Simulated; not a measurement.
# Magnetic orders of K₂NiF₄

K₂NiF₄, tetragonal, space group I4/mmm (No. 139), with a = 4.006 Å and c = 13.076 Å. Several collinear patterns were run to self-consistency, and a Heisenberg model was made from the exchange couplings of one of them. Level: PBEsol+U, with U = 6 eV on Ni d.

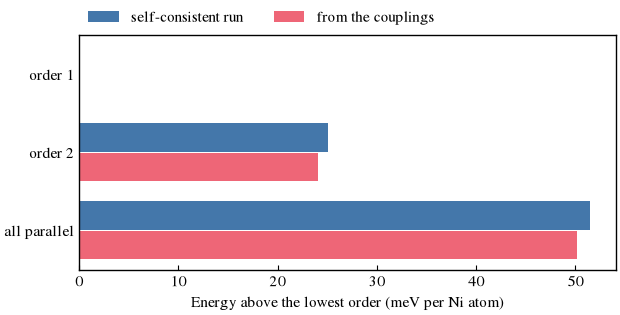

The table tells how many Ni neighbours at a given distance are antiparallel, for the strongest couplings that tell these orders apart (J in meV). Turning one neighbour from parallel to antiparallel adds 2J to the energy per atom.

| order | of 4 at 4.01 Å (J = −6.27) | of 4 at 5.67 Å (J = −0.12) | self-consistent (meV) | from couplings (meV) |
| --- | --- | --- | --- | --- |
| order 1 | 4 | 0 | 0.00 | 0.00 |
| order 2 | 2 | 4 | 25.0 | 24.1 |
| all parallel | 0 | 0 | 51.5 | 50.1 |

Of the three collinear orders, order 1 is lowest, 25.0 meV under order 2. By the couplings that comes mainly from the neighbours at 4.01 Å, of which 4 point the other way in order 1 and 2 in order 2. The parallel order costs the most, 51.5 meV. Other patterns weren't tried. The couplings were taken from small rotations of the moments in the lowest state alone, yet they place the other orders to within 1.37 meV. In experiment too, the crystal is an antiferromagnet.

Values given without a source come from calculations.

What the underlying runs cost (PBEsol+U, spin-polarised, K2NiF4, cutoff 420 eV), all on 8 threads of Intel Xeon at 2.70GHz, shared host:

| run | atoms | k-mesh | wall time |
| --- | --- | --- | --- |
| SCF | 7 | 12×12×12 | 30 s |
| SCF | 14 | 12×12×6 | 36 s |
| SCF | 14 | 12×6×12 | 50 s |
| SCF, exchange couplings and bands, from a saved state | 14 | 12×12×6 | 87 min |

Each time is that of one step. Some steps read the files of earlier runs, which need not all be listed here.
